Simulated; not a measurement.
# Simulated emission lines of InSe bilayer

InSe bilayer; a = 4.047 Å in the plane. An LDA calculation by the program (a plane-wave cutoff of 420 eV and 6 × 6 × 1 k-points). Each emission line was made from the density of states around the emitting atom, broadened by 0.8 eV (Gaussian, full width) and by the core hole's lifetime, without transition matrix elements; energies count from the valence-band top, not from the core level.

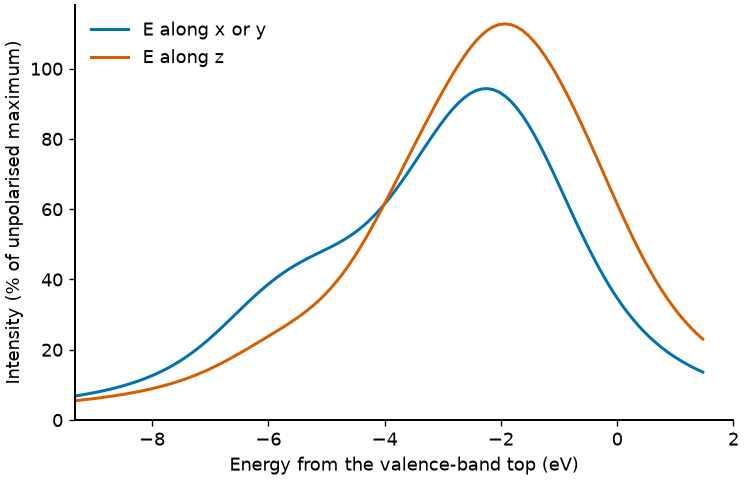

Peaks of over 60 % of a curve's maximum lie at −2.2 eV with E along x or y; −1.9 eV with E along z. The Se K-beta valence line shows p states of Se, and light polarised along an axis picks the p orbitals that point along it. The difference between the curves is the anisotropy of these orbitals in the crystal.

The run has no spin–orbit coupling, which matters for Se and In.

Cost of the run (SCF, states at listed k-points and DOS, LDA, InSe, 8 atoms, k-mesh 6×6×1, cutoff 420 eV): 25 s of wall time on 8 threads of Arm Neoverse V2, shared host.
